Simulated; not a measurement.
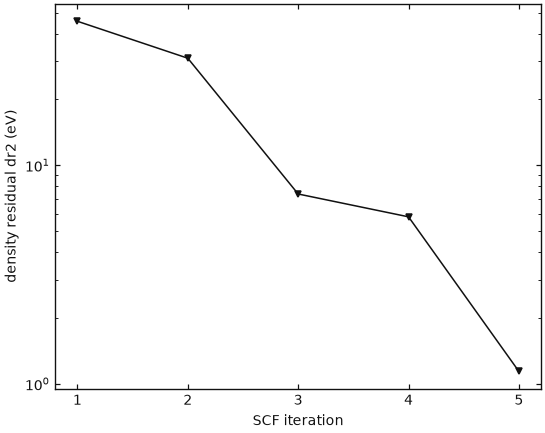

The plot shows the SCF iterations of a calculation: density residual dr2. dr2 is the charge part; the magnetisation has a residual of its own.

Program: an electronic-structure code.

```
crystal:
  lattice:
    - [0.0, -7.0256086897, 0.0]
    - [0.0, 0.0, -8.2306950761]
    - [7.3574914975, 3.5128043449, 4.115347538]
  atoms:
    - { symbol: B, position: [0.4161195987, 0.5347381129, 0.3340640567] }
    - { symbol: B, position: [0.7498528382, 0.8667214567, -0.0004805999] }
    - { symbol: B, position: [0.0788117947, 0.1989839465, 0.6622966724] }
    - { symbol: B, position: [0.5789242259, 0.4652290139, 0.6640850527] }
    - { symbol: B, position: [0.9148214053, 0.7971678503, 0.3332114635] }
    - { symbol: B, position: [0.252924763, 0.1359889113, 0.0046798453] }
    - { symbol: La, position: [0.4224556682, 0.09860126, 0.3378631767] }
    - { symbol: Gd, position: [0.7475528788, 0.4276510222, -0.0055758131], spin: 7.0 }
    - { symbol: Gd, position: [0.0897921944, 0.7652351844, 0.667869734], spin: 7.0 }
    - { symbol: Gd, position: [0.5895302464, 0.9041786642, 0.6695399062], spin: 7.0 }
    - { symbol: La, position: [0.923269267, 0.235277676, 0.3320392247] }
    - { symbol: Gd, position: [0.2500321929, 0.5739123029, -0.0015923328], spin: 7.0 }
    - { symbol: Ni, position: [0.6783341482, 0.5020005252, 0.4960410585] }
    - { symbol: Ni, position: [0.0067579648, 0.8345614291, 0.1656658751] }
    - { symbol: Ni, position: [0.3405259533, 0.1671430024, 0.8373647231] }
    - { symbol: Ni, position: [0.319714654, 0.4991938316, 0.5001807667] }
    - { symbol: Ni, position: [0.6570384661, 0.8332590117, 0.1687032053] }
    - { symbol: Ni, position: [0.9886736843, 0.1643597254, 0.8307245864] }
    - { symbol: Ni, position: [0.8305703923, 1.004981545, 0.5055344597] }
    - { symbol: Ni, position: [0.1586471142, 0.3348404864, 0.1710006868] }
    - { symbol: Ni, position: [0.4945493417, 0.6653556407, 0.8349582368] }
    - { symbol: Ni, position: [0.1747654917, 0.0029873625, 0.500377573] }
    - { symbol: Ni, position: [0.5079472986, 0.3384601568, 0.1713179545] }
    - { symbol: Ni, position: [0.8460842657, 0.6662344454, 0.8339614013] }
    - { symbol: Ni, position: [0.670222168, 0.667028153, 0.3354451626] }
    - { symbol: Ni, position: [1.0045914424, 1.0085867068, 0.0043450306] }
    - { symbol: Ni, position: [0.3322054532, 0.3330461064, 0.6634025842] }
    - { symbol: Ni, position: [0.1675129781, 0.6668599176, 0.3363721392] }
    - { symbol: Ni, position: [0.5016295614, -0.0021190358, 0.0030453098] }
    - { symbol: Ni, position: [0.834748237, 0.3326555256, 0.6661458074] }
basis:
  ecutwfc: 420
kpoints:
  mp_grid: { grid: [4, 4, 4] }
hamiltonian:
  xc: pbe
scf:
  occupations: { method: gaussian, width: 0.05 }
  lower_state_search: "off"
output:
  forces: true
  stress: true
  eigenvalues: true
  populations: true
  hubbard: { sites: [{ species: Gd, l: f }] }
magnetization:
  spin_polarized: true
relax:
  adjacent_minimum: "off"
  f_tol: 0.03
  max_steps: 45
  cell: { stress_tol: 0.2 }
```

Run as:
```bash
dft run input.yaml --threads 8 --pin off --max-ram 14336MiB --backend cpu --events-out ev --progress --plain --runs-dir out
```

> How did this run end?

It did not finish: the time limit cut it off after 5 iterations. The residual is still falling at the last step (down to 1.1).

Cost: the PBE cell relaxation behind this (30 atoms in its input) was stopped at its time limit after 2.5 min of wall time on 8 threads of Arm Neoverse V1, with a peak memory of 8.4 GiB. The host was shared with other jobs. The program was a development build.
